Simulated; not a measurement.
**B2H (quartet): PBE, BLYP, r2SCAN, B97M-V, PBE0, B3LYP over vertical spin and charge gaps, def2-QZVPP**

How well do these functionals follow the top wave-function level for B2H (quartet) over vertical spin and charge gaps?

Program: an electronic-structure code, Gaussian basis. Level of theory: def2-QZVPP, all electrons in the functionals. These are calculated values, not measurements.

The runs, in order: PBE, BLYP, r2SCAN, B97M-V, PBE0, B3LYP, at charge 0, quartet; charge 0, doublet; charge 0, sextet; charge 1, triplet; charge 1, quintet.

### Step 1. The system

The geometry is a PBE0/def2-TZVP stationary point (not a proven minimum).

3 atoms, charge 0, spin multiplicity 4.

Atoms are counted from 1 here; the program's logs count them from 0.

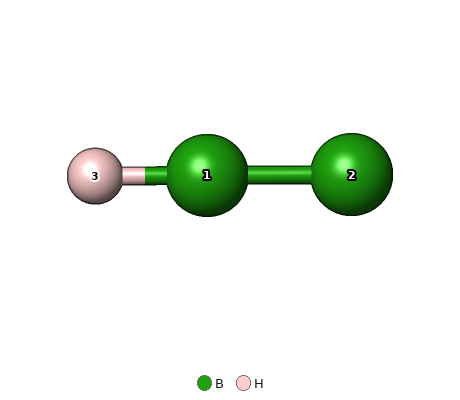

The geometry (boron green, hydrogen pink); atoms are numbered from 1 in the order of the file.

As a file:

```xyz
3
B2H
B     0.0000    0.0000    0.1141
B     0.0000    0.0000   -1.4064
H     0.0000    0.0000    1.2923
```

No dispersion term is added; B97M-V holds VV10 nonlocal correlation. B3LYP takes the VWN-RPA correlation.

The geometry shown and the zero of energy belong to the point charge 0, quartet. The yardstick, UCCSD(T), and other wave-function levels (R restricted, U unrestricted, valence and pair active spaces) come from earlier runs.

### Step 2. PBE, charge 0, quartet

Input file in.yaml:

```yaml
crystal:
  periodic: [false, false, false]
  atoms:
    - {symbol: B, position_ang: [0.000000, 0.000000, 0.114060]}
    - {symbol: B, position_ang: [0.000000, 0.000000, -1.406367]}
    - {symbol: H, position_ang: [0.000000, 0.000000, 1.292307]}
basis:
  gaussian: {orbitals: "def2-QZVPP.json"}
magnetization: {spin_polarized: true, initial_magnetization: 3}
hamiltonian: {xc: {name: PBE}}
output: {orbitals: {seedname: orbitals}}
```

The run is started by

```
$ dft run in.yaml --threads 1 --pin off --events-out ev --progress --plain --max-ram 2393MiB
```

The log of the run:

```text
Functional definition: PBE
  name "PBE"
  cite "Perdew, Burke & Ernzerhof, Phys. Rev. Lett. 77, 3865 (1996) doi:10.1103/PhysRevLett.77.3865"
  parent pbe
  parameter kappa = 0.804
  parameter beta = 0.06672455060314922
  exchange = pbe_x(kappa = kappa, mu = beta*pi^2/3)
  correlation = pbe_c(beta = beta)
452 factors; their error is unknown
mean field evaluation 1: about -1358.7705 eV, gradient 1.9e1 eV
mean field evaluation 2: about -1356.6343 eV, gradient 2.3e1 eV
mean field evaluation 4: about -1361.1914 eV, gradient 1.5e0 eV
mean field evaluation 8: about -1361.2046 eV, gradient 1.2e-2 eV
mean field -1361.20457471 eV, -50.0233454629 hartree, gradient 1.4e-5 eV, S^2 3.752767; 0 other end points of the search recorded, 0 dependent functions left out
reference -1361.20462069 eV, -50.0233471526 hartree; 7, 4 occupied and 137, 140 virtual orbitals, 452 factors
Total energy: -1361.20462069 eV, -50.0233471526 hartree
```

Run time: 2 s. Hardware: 1 thread of Arm Neoverse V1, shared host.

From the report: ⟨S²⟩ of the determinant 3.753 (pure quartet: 3.75).

### Step 3. PBE, charge 0, doublet

in.yaml: that of step 2 with these lines changed.

```diff
@@ -8,3 +8,3 @@
   gaussian: {orbitals: "def2-QZVPP.json"}
-magnetization: {spin_polarized: true, initial_magnetization: 3}
+magnetization: {spin_polarized: true, initial_magnetization: 1}
 hamiltonian: {xc: {name: PBE}}
```

The command is unchanged.

The log of the run, shortened:

```text
Functional definition: PBE
  name "PBE"
  cite "Perdew, Burke & Ernzerhof, Phys. Rev. Lett. 77, 3865 (1996) doi:10.1103/PhysRevLett.77.3865"
  parent pbe
[...]
452 factors; their error is unknown
[...]
mean field -1360.65760754 eV, -50.0032447903 hartree, gradient 1.5e-5 eV, S^2 1.755641; 12 other end points of the search recorded, 0 dependent functions left out
reference -1360.65764967 eV, -50.0032463387 hartree; 6, 5 occupied and 138, 139 virtual orbitals, 452 factors
Total energy: -1360.65764967 eV, -50.0032463387 hartree
```

Wall time 19 s (1 thread of Arm Neoverse V1, shared host).

From the report: ⟨S²⟩ of the determinant 1.756 (pure doublet: 0.75). The determinant is far from a pure spin state, so its energy mixes those of several spin states (harmless only where they are near-degenerate, as at dissociation).

From charge 0, quartet: +52.8 kJ/mol.

### Step 4. PBE, charge 0, sextet

in.yaml: that of step 3 with these lines changed.

```diff
@@ -8,3 +8,3 @@
   gaussian: {orbitals: "def2-QZVPP.json"}
-magnetization: {spin_polarized: true, initial_magnetization: 1}
+magnetization: {spin_polarized: true, initial_magnetization: 5}
 hamiltonian: {xc: {name: PBE}}
```

The command is unchanged.

The log of the run, shortened:

```text
Functional definition: PBE
  name "PBE"
  cite "Perdew, Burke & Ernzerhof, Phys. Rev. Lett. 77, 3865 (1996) doi:10.1103/PhysRevLett.77.3865"
  parent pbe
[...]
452 factors; their error is unknown
[...]
mean field -1352.81712019 eV, -49.7151121945 hartree, gradient 2.5e-5 eV, S^2 8.750949; 1 other end points of the search recorded, 0 dependent functions left out
reference -1352.81716489 eV, -49.7151138373 hartree; 8, 3 occupied and 136, 141 virtual orbitals, 452 factors
Total energy: -1352.81716489 eV, -49.7151138373 hartree
```

Wall time 3.6 s (1 thread of Arm Neoverse V1, shared host).

From the report: ⟨S²⟩ of the determinant 8.751 (pure sextet: 8.75).

From charge 0, quartet: +809.3 kJ/mol.

### Step 5. PBE, charge 1, triplet

in.yaml: that of step 4 with these lines changed.

```diff
@@ -8,3 +8,4 @@
   gaussian: {orbitals: "def2-QZVPP.json"}
-magnetization: {spin_polarized: true, initial_magnetization: 5}
+total_charge: 1
+magnetization: {spin_polarized: true, initial_magnetization: 2}
 hamiltonian: {xc: {name: PBE}}
```

Same command.

The log of the run, shortened:

```text
Functional definition: PBE
  name "PBE"
  cite "Perdew, Burke & Ernzerhof, Phys. Rev. Lett. 77, 3865 (1996) doi:10.1103/PhysRevLett.77.3865"
  parent pbe
[...]
452 factors; their error is unknown
[...]
mean field -1351.43336577 eV, -49.6642601578 hartree, gradient 7.0e-5 eV, S^2 2.001904; 6 other end points of the search recorded, 0 dependent functions left out
reference -1351.43340676 eV, -49.6642616640 hartree; 6, 4 occupied and 138, 140 virtual orbitals, 452 factors
Total energy: -1351.43340676 eV, -49.6642616640 hartree
```

Wall time 8.5 s (1 thread of Arm Neoverse V1, shared host).

From the report: ⟨S²⟩ of the determinant 2.002 (pure triplet: 2.00).

From charge 0, quartet: +942.8 kJ/mol.

### Step 6. PBE, charge 1, quintet

in.yaml: that of step 5 with these lines changed.

```diff
@@ -9,3 +9,3 @@
 total_charge: 1
-magnetization: {spin_polarized: true, initial_magnetization: 2}
+magnetization: {spin_polarized: true, initial_magnetization: 4}
 hamiltonian: {xc: {name: PBE}}
```

The command is unchanged.

The log of the run, shortened:

```text
Functional definition: PBE
  name "PBE"
  cite "Perdew, Burke & Ernzerhof, Phys. Rev. Lett. 77, 3865 (1996) doi:10.1103/PhysRevLett.77.3865"
  parent pbe
[...]
452 factors; their error is unknown
[...]
mean field -1347.25490459 eV, -49.5107045415 hartree, gradient 1.8e-5 eV, S^2 6.000692; 0 other end points of the search recorded, 0 dependent functions left out
reference -1347.25494851 eV, -49.5107061555 hartree; 7, 3 occupied and 137, 141 virtual orbitals, 452 factors
Total energy: -1347.25494851 eV, -49.5107061555 hartree
```

Run time: 2.3 s. Hardware: 1 thread of Arm Neoverse V1, shared host.

From the report: ⟨S²⟩ of the determinant 6.001 (pure quintet: 6.00).

From charge 0, quartet: +1345.9 kJ/mol.

### Step 7. BLYP, charge 0, quartet

Input file in.yaml:

```yaml
crystal:
  periodic: [false, false, false]
  atoms:
    - {symbol: B, position_ang: [0.000000, 0.000000, 0.114060]}
    - {symbol: B, position_ang: [0.000000, 0.000000, -1.406367]}
    - {symbol: H, position_ang: [0.000000, 0.000000, 1.292307]}
basis:
  gaussian: {orbitals: "def2-QZVPP.json"}
magnetization: {spin_polarized: true, initial_magnetization: 3}
hamiltonian: {xc: {name: BLYP}}
```

Launched as before.

The log of the run, shortened:

```text
Functional definition: BLYP
  name "BLYP"
  cite "Becke, Phys. Rev. A 38, 3098 (1988) doi:10.1103/PhysRevA.38.3098"
  cite "Lee, Yang & Parr, Phys. Rev. B 37, 785 (1988) doi:10.1103/PhysRevB.37.785"
[...]
452 factors; their error is unknown
[...]
mean field -1362.89569859 eV, -50.0854931194 hartree, gradient 1.5e-5 eV, S^2 3.752173; 0 other end points of the search recorded, 0 dependent functions left out
reference -1362.89597173 eV, -50.0855031572 hartree; 7, 4 occupied and 137, 140 virtual orbitals, 452 factors
Total energy: -1362.89597173 eV, -50.0855031572 hartree
```

Wall time 2.3 s (1 thread of Arm Neoverse V1, shared host).

From the report: ⟨S²⟩ of the determinant 3.752 (pure quartet: 3.75).

### Step 8. BLYP, charge 0, doublet

in.yaml: that of step 7 with these lines changed.

```diff
@@ -8,3 +8,3 @@
   gaussian: {orbitals: "def2-QZVPP.json"}
-magnetization: {spin_polarized: true, initial_magnetization: 3}
+magnetization: {spin_polarized: true, initial_magnetization: 1}
 hamiltonian: {xc: {name: BLYP}}
```

The command is unchanged.

The log of the run, shortened:

```text
Functional definition: BLYP
  name "BLYP"
  cite "Becke, Phys. Rev. A 38, 3098 (1988) doi:10.1103/PhysRevA.38.3098"
  cite "Lee, Yang & Parr, Phys. Rev. B 37, 785 (1988) doi:10.1103/PhysRevB.37.785"
[...]
452 factors; their error is unknown
[...]
mean field -1362.49504764 eV, -50.0707694686 hartree, gradient 1.1e-5 eV, S^2 1.754406; 14 other end points of the search recorded, 0 dependent functions left out
reference -1362.49531806 eV, -50.0707794061 hartree; 6, 5 occupied and 138, 139 virtual orbitals, 452 factors
Total energy: -1362.49531806 eV, -50.0707794061 hartree
```

Run time: 22 s. Hardware: 1 thread of Arm Neoverse V1, shared host.

From the report: ⟨S²⟩ of the determinant 1.754 (pure doublet: 0.75). The determinant is far from a pure spin state, so its energy mixes those of several spin states (harmless only where they are near-degenerate, as at dissociation).

From charge 0, quartet: +38.7 kJ/mol.

### Step 9. BLYP, charge 0, sextet

in.yaml: that of step 8 with these lines changed.

```diff
@@ -8,3 +8,3 @@
   gaussian: {orbitals: "def2-QZVPP.json"}
-magnetization: {spin_polarized: true, initial_magnetization: 1}
+magnetization: {spin_polarized: true, initial_magnetization: 5}
 hamiltonian: {xc: {name: BLYP}}
```

Launched as before.

The log of the run, shortened:

```text
Functional definition: BLYP
  name "BLYP"
  cite "Becke, Phys. Rev. A 38, 3098 (1988) doi:10.1103/PhysRevA.38.3098"
  cite "Lee, Yang & Parr, Phys. Rev. B 37, 785 (1988) doi:10.1103/PhysRevB.37.785"
[...]
452 factors; their error is unknown
[...]
mean field -1354.21505043 eV, -49.7664851835 hartree, gradient 5.6e-5 eV, S^2 8.751516; 5 other end points of the search recorded, 0 dependent functions left out
reference -1354.21532006 eV, -49.7664950921 hartree; 8, 3 occupied and 136, 141 virtual orbitals, 452 factors
Total energy: -1354.21532006 eV, -49.7664950921 hartree
```

Run time: 6.5 s. Hardware: 1 thread of Arm Neoverse V1, shared host.

From the report: ⟨S²⟩ of the determinant 8.752 (pure sextet: 8.75).

From charge 0, quartet: +837.6 kJ/mol.

### Step 10. BLYP, charge 1, triplet

in.yaml: that of step 9 with these lines changed.

```diff
@@ -8,3 +8,4 @@
   gaussian: {orbitals: "def2-QZVPP.json"}
-magnetization: {spin_polarized: true, initial_magnetization: 5}
+total_charge: 1
+magnetization: {spin_polarized: true, initial_magnetization: 2}
 hamiltonian: {xc: {name: BLYP}}
```

Launched as before.

The log of the run, shortened:

```text
Functional definition: BLYP
  name "BLYP"
  cite "Becke, Phys. Rev. A 38, 3098 (1988) doi:10.1103/PhysRevA.38.3098"
  cite "Lee, Yang & Parr, Phys. Rev. B 37, 785 (1988) doi:10.1103/PhysRevB.37.785"
[...]
452 factors; their error is unknown
[...]
mean field -1353.44992509 eV, -49.7383673456 hartree, gradient 3.0e-5 eV, S^2 2.001615; 6 other end points of the search recorded, 0 dependent functions left out
reference -1353.45019248 eV, -49.7383771722 hartree; 6, 4 occupied and 138, 140 virtual orbitals, 452 factors
Total energy: -1353.45019248 eV, -49.7383771722 hartree
```

Wall time 8.5 s (1 thread of Arm Neoverse V1, shared host).

From the report: ⟨S²⟩ of the determinant 2.002 (pure triplet: 2.00).

From charge 0, quartet: +911.4 kJ/mol.

### Step 11. BLYP, charge 1, quintet

in.yaml: that of step 10 with these lines changed.

```diff
@@ -9,3 +9,3 @@
 total_charge: 1
-magnetization: {spin_polarized: true, initial_magnetization: 2}
+magnetization: {spin_polarized: true, initial_magnetization: 4}
 hamiltonian: {xc: {name: BLYP}}
```

The command is unchanged.

The log of the run, shortened:

```text
Functional definition: BLYP
  name "BLYP"
  cite "Becke, Phys. Rev. A 38, 3098 (1988) doi:10.1103/PhysRevA.38.3098"
  cite "Lee, Yang & Parr, Phys. Rev. B 37, 785 (1988) doi:10.1103/PhysRevB.37.785"
[...]
452 factors; their error is unknown
[...]
mean field -1348.94473852 eV, -49.5728047929 hartree, gradient 3.8e-5 eV, S^2 6.001272; 0 other end points of the search recorded, 0 dependent functions left out
reference -1348.94500805 eV, -49.5728146981 hartree; 7, 3 occupied and 137, 141 virtual orbitals, 452 factors
Total energy: -1348.94500805 eV, -49.5728146981 hartree
```

It took 2.4 s on 1 thread of Arm Neoverse V1, shared host.

From the report: ⟨S²⟩ of the determinant 6.001 (pure quintet: 6.00).

From charge 0, quartet: +1346.1 kJ/mol.

### Step 12. r2SCAN, charge 0, quartet

in.yaml: that of step 11 with these lines changed.

```diff
@@ -8,4 +8,3 @@
   gaussian: {orbitals: "def2-QZVPP.json"}
-total_charge: 1
-magnetization: {spin_polarized: true, initial_magnetization: 4}
-hamiltonian: {xc: {name: BLYP}}
+magnetization: {spin_polarized: true, initial_magnetization: 3}
+hamiltonian: {xc: {name: r2SCAN}}
```

The command is unchanged.

The log of the run, shortened:

```text
Functional definition: r2SCAN
  name "r2SCAN"
  cite "Furness, Kaplan, Ning, Perdew & Sun, J. Phys. Chem. Lett. 11, 8208 (2020) doi:10.1021/acs.jpclett.0c02405"
  cite "Furness, Kaplan, Ning, Perdew & Sun, J. Phys. Chem. Lett. 11, 9248 (2020) doi:10.1021/acs.jpclett.0c03077"
  parent r2scan
[...]
452 factors; their error is unknown
[...]
mean field -1362.78853858 eV, -50.0815550615 hartree, gradient 2.9e-5 eV, S^2 3.755094; 0 other end points of the search recorded, 0 dependent functions left out
reference -1362.78855729 eV, -50.0815557493 hartree; 7, 4 occupied and 137, 140 virtual orbitals, 452 factors
Total energy: -1362.78855729 eV, -50.0815557493 hartree
```

Run time: 4 s. Hardware: 1 thread of Arm Neoverse V1, shared host.

From the report: ⟨S²⟩ of the determinant 3.755 (pure quartet: 3.75).

### Step 13. r2SCAN, charge 0, doublet

in.yaml: that of step 12 with these lines changed.

```diff
@@ -8,3 +8,3 @@
   gaussian: {orbitals: "def2-QZVPP.json"}
-magnetization: {spin_polarized: true, initial_magnetization: 3}
+magnetization: {spin_polarized: true, initial_magnetization: 1}
 hamiltonian: {xc: {name: r2SCAN}}
```

The command is unchanged.

The log of the run, shortened:

```text
Functional definition: r2SCAN
  name "r2SCAN"
  cite "Furness, Kaplan, Ning, Perdew & Sun, J. Phys. Chem. Lett. 11, 8208 (2020) doi:10.1021/acs.jpclett.0c02405"
  cite "Furness, Kaplan, Ning, Perdew & Sun, J. Phys. Chem. Lett. 11, 9248 (2020) doi:10.1021/acs.jpclett.0c03077"
  parent r2scan
[...]
452 factors; their error is unknown
[...]
mean field -1362.31830619 eV, -50.0642743400 hartree, gradient 4.0e-6 eV, S^2 1.762015; 9 other end points of the search recorded, 0 dependent functions left out
reference -1362.31832459 eV, -50.0642750163 hartree; 6, 5 occupied and 138, 139 virtual orbitals, 452 factors
Total energy: -1362.31832459 eV, -50.0642750163 hartree
```

Run time: 26 s. Hardware: 1 thread of Arm Neoverse V1, shared host.

From the report: ⟨S²⟩ of the determinant 1.762 (pure doublet: 0.75). The determinant is far from a pure spin state, so its energy mixes those of several spin states (harmless only where they are near-degenerate, as at dissociation).

From charge 0, quartet: +45.4 kJ/mol.

### Step 14. r2SCAN, charge 0, sextet

in.yaml: that of step 13 with these lines changed.

```diff
@@ -8,3 +8,3 @@
   gaussian: {orbitals: "def2-QZVPP.json"}
-magnetization: {spin_polarized: true, initial_magnetization: 1}
+magnetization: {spin_polarized: true, initial_magnetization: 5}
 hamiltonian: {xc: {name: r2SCAN}}
```

Same command.

The log of the run, shortened:

```text
Functional definition: r2SCAN
  name "r2SCAN"
  cite "Furness, Kaplan, Ning, Perdew & Sun, J. Phys. Chem. Lett. 11, 8208 (2020) doi:10.1021/acs.jpclett.0c02405"
  cite "Furness, Kaplan, Ning, Perdew & Sun, J. Phys. Chem. Lett. 11, 9248 (2020) doi:10.1021/acs.jpclett.0c03077"
  parent r2scan
[...]
452 factors; their error is unknown
[...]
mean field -1354.49797058 eV, -49.7768823069 hartree, gradient 5.4e-5 eV, S^2 8.752084; 2 other end points of the search recorded, 0 dependent functions left out
reference -1354.49799001 eV, -49.7768830213 hartree; 8, 3 occupied and 136, 141 virtual orbitals, 452 factors
Total energy: -1354.49799001 eV, -49.7768830213 hartree
```

Run time: 6.5 s. Hardware: 1 thread of Arm Neoverse V1, shared host.

From the report: ⟨S²⟩ of the determinant 8.752 (pure sextet: 8.75).

From charge 0, quartet: +799.9 kJ/mol.

### Step 15. r2SCAN, charge 1, triplet

in.yaml: that of step 14 with these lines changed.

```diff
@@ -8,3 +8,4 @@
   gaussian: {orbitals: "def2-QZVPP.json"}
-magnetization: {spin_polarized: true, initial_magnetization: 5}
+total_charge: 1
+magnetization: {spin_polarized: true, initial_magnetization: 2}
 hamiltonian: {xc: {name: r2SCAN}}
```

Launched as before.

The log of the run, shortened:

```text
Functional definition: r2SCAN
  name "r2SCAN"
  cite "Furness, Kaplan, Ning, Perdew & Sun, J. Phys. Chem. Lett. 11, 8208 (2020) doi:10.1021/acs.jpclett.0c02405"
  cite "Furness, Kaplan, Ning, Perdew & Sun, J. Phys. Chem. Lett. 11, 9248 (2020) doi:10.1021/acs.jpclett.0c03077"
  parent r2scan
[...]
452 factors; their error is unknown
[...]
mean field -1353.03144916 eV, -49.7229886390 hartree, gradient 6.7e-5 eV, S^2 2.004174; 6 other end points of the search recorded, 0 dependent functions left out
reference -1353.03146242 eV, -49.7229891263 hartree; 6, 4 occupied and 138, 140 virtual orbitals, 452 factors
Total energy: -1353.03146242 eV, -49.7229891263 hartree
```

Run time: 16 s. Hardware: 1 thread of Arm Neoverse V1, shared host.

From the report: ⟨S²⟩ of the determinant 2.004 (pure triplet: 2.00).

From charge 0, quartet: +941.4 kJ/mol.

### Step 16. r2SCAN, charge 1, quintet

in.yaml: that of step 15 with these lines changed.

```diff
@@ -9,3 +9,3 @@
 total_charge: 1
-magnetization: {spin_polarized: true, initial_magnetization: 2}
+magnetization: {spin_polarized: true, initial_magnetization: 4}
 hamiltonian: {xc: {name: r2SCAN}}
```

The command is unchanged.

The log of the run, shortened:

```text
Functional definition: r2SCAN
  name "r2SCAN"
  cite "Furness, Kaplan, Ning, Perdew & Sun, J. Phys. Chem. Lett. 11, 8208 (2020) doi:10.1021/acs.jpclett.0c02405"
  cite "Furness, Kaplan, Ning, Perdew & Sun, J. Phys. Chem. Lett. 11, 9248 (2020) doi:10.1021/acs.jpclett.0c03077"
  parent r2scan
[...]
452 factors; their error is unknown
[...]
mean field -1348.87133253 eV, -49.5701071727 hartree, gradient 2.1e-5 eV, S^2 6.001667; 0 other end points of the search recorded, 0 dependent functions left out
reference -1348.87134602 eV, -49.5701076685 hartree; 7, 3 occupied and 137, 141 virtual orbitals, 452 factors
Total energy: -1348.87134602 eV, -49.5701076685 hartree
```

Wall time 4.2 s (1 thread of Arm Neoverse V1, shared host).

From the report: ⟨S²⟩ of the determinant 6.002 (pure quintet: 6.00).

From charge 0, quartet: +1342.8 kJ/mol.

### Step 17. B97M-V, charge 0, quartet

in.yaml: that of step 16 with these lines changed.

```diff
@@ -8,4 +8,3 @@
   gaussian: {orbitals: "def2-QZVPP.json"}
-total_charge: 1
-magnetization: {spin_polarized: true, initial_magnetization: 4}
-hamiltonian: {xc: {name: r2SCAN}}
+magnetization: {spin_polarized: true, initial_magnetization: 3}
+hamiltonian: {xc: {name: B97M-V}}
```

Launched as before.

The log of the run, shortened:

```text
Functional definition: B97M-V
  name "B97M-V"
  cite "Mardirossian & Head-Gordon, J. Chem. Phys. 142, 074111 (2015) doi:10.1063/1.4907719"
  cite "Becke, J. Chem. Phys. 107, 8554 (1997) doi:10.1063/1.475007"
  cite "Vydrov & Van Voorhis, J. Chem. Phys. 133, 244103 (2010) doi:10.1063/1.3521275"
  # Of w^i u^j: cxij and so on, Table III.
[...]
  gx(w, u) = cx00 + cx01*u + cx02*u^2 + (cx10 + cx11*u)*w
[...]
  gos(w, u) = cos00 + cos01*u + cos03*u^3 + cos10*w + cos32*w^3*u^2
[...]
      + integral(e_c_pw_mod_opposite_spin*gos(b97_w_opposite, b97_u_opposite)) + vv10(b, c)
452 factors; their error is unknown
[...]
mean field -1364.26249994 eV, -50.1357221425 hartree, gradient 4.0e-5 eV, S^2 3.755385; 0 other end points of the search recorded, 0 dependent functions left out
reference -1364.26256475 eV, -50.1357245242 hartree; 7, 4 occupied and 137, 140 virtual orbitals, 452 factors
Total energy: -1364.26256475 eV, -50.1357245242 hartree
```

Wall time 6.5 s (1 thread of Arm Neoverse V1, shared host).

From the report: ⟨S²⟩ of the determinant 3.755 (pure quartet: 3.75).

### Step 18. B97M-V, charge 0, doublet

in.yaml: that of step 17 with these lines changed.

```diff
@@ -8,3 +8,3 @@
   gaussian: {orbitals: "def2-QZVPP.json"}
-magnetization: {spin_polarized: true, initial_magnetization: 3}
+magnetization: {spin_polarized: true, initial_magnetization: 1}
 hamiltonian: {xc: {name: B97M-V}}
```

Launched as before.

The log of the run, shortened:

```text
Functional definition: B97M-V
  name "B97M-V"
  cite "Mardirossian & Head-Gordon, J. Chem. Phys. 142, 074111 (2015) doi:10.1063/1.4907719"
  cite "Becke, J. Chem. Phys. 107, 8554 (1997) doi:10.1063/1.475007"
  cite "Vydrov & Van Voorhis, J. Chem. Phys. 133, 244103 (2010) doi:10.1063/1.3521275"
  # Of w^i u^j: cxij and so on, Table III.
[...]
  gx(w, u) = cx00 + cx01*u + cx02*u^2 + (cx10 + cx11*u)*w
[...]
  gos(w, u) = cos00 + cos01*u + cos03*u^3 + cos10*w + cos32*w^3*u^2
[...]
      + integral(e_c_pw_mod_opposite_spin*gos(b97_w_opposite, b97_u_opposite)) + vv10(b, c)
452 factors; their error is unknown
[...]
mean field -1363.54393432 eV, -50.1093153430 hartree, gradient 2.7e-6 eV, S^2 1.754840; 16 other end points of the search recorded, 0 dependent functions left out
reference -1363.54399437 eV, -50.1093175497 hartree; 6, 5 occupied and 138, 139 virtual orbitals, 452 factors
Total energy: -1363.54399437 eV, -50.1093175497 hartree
```

Wall time 64 s (1 thread of Arm Neoverse V1, shared host); peak memory 0.3 GiB.

From the report: ⟨S²⟩ of the determinant 1.755 (pure doublet: 0.75). The determinant is far from a pure spin state, so its energy mixes those of several spin states (harmless only where they are near-degenerate, as at dissociation).

From charge 0, quartet: +69.3 kJ/mol.

[end of part 1 of 2]
